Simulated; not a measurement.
# Second-order quadrupolar lines: ⁸⁷Rb in RbBH₄

RbBH₄ in the orthorhombic space group C222. The field gradients at the nuclei come from a PBE calculation by the program. ⁸⁷Rb has spin 3/2. Drawn is its central transition under fast spinning, to second order in the quadrupolar coupling, with 1.5 ppm of broadening; dotted lines mark the isotropic shift.

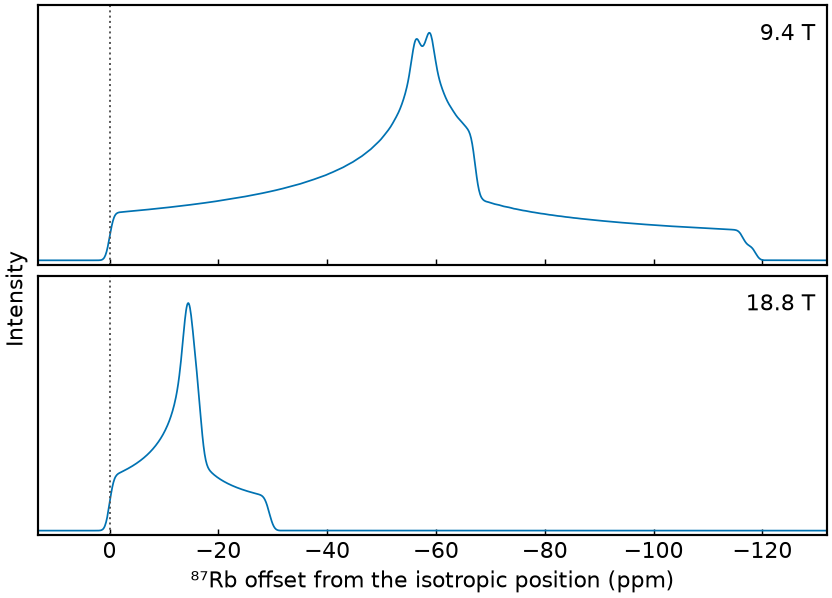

| site | neighbours | atoms in the computed cell | C_Q (MHz) | η |
| --- | --- | --- | --- | --- |
| Rb | eight H at 2.39 to 2.46 Å | 1 | 5.34 | 0.95 |

One site gives one such line: its steps and horns come from crystallites in all orientations, not from several sites. The second-order effect pulls the line to the right of its isotropic position, the centre of gravity of Rb by 53.8 ppm at 9.4 T and by 13.4 ppm at 18.8 T. In ppm it falls with the square of the field, so the line also narrows by the same factor, 4.0.

The run (SCF and fields at the nuclei, PBE, RbBH4, 6 atoms, k-mesh 7×7×6, cutoff 420 eV) took 2.5 s on 2 threads of Arm Neoverse V2, shared host.
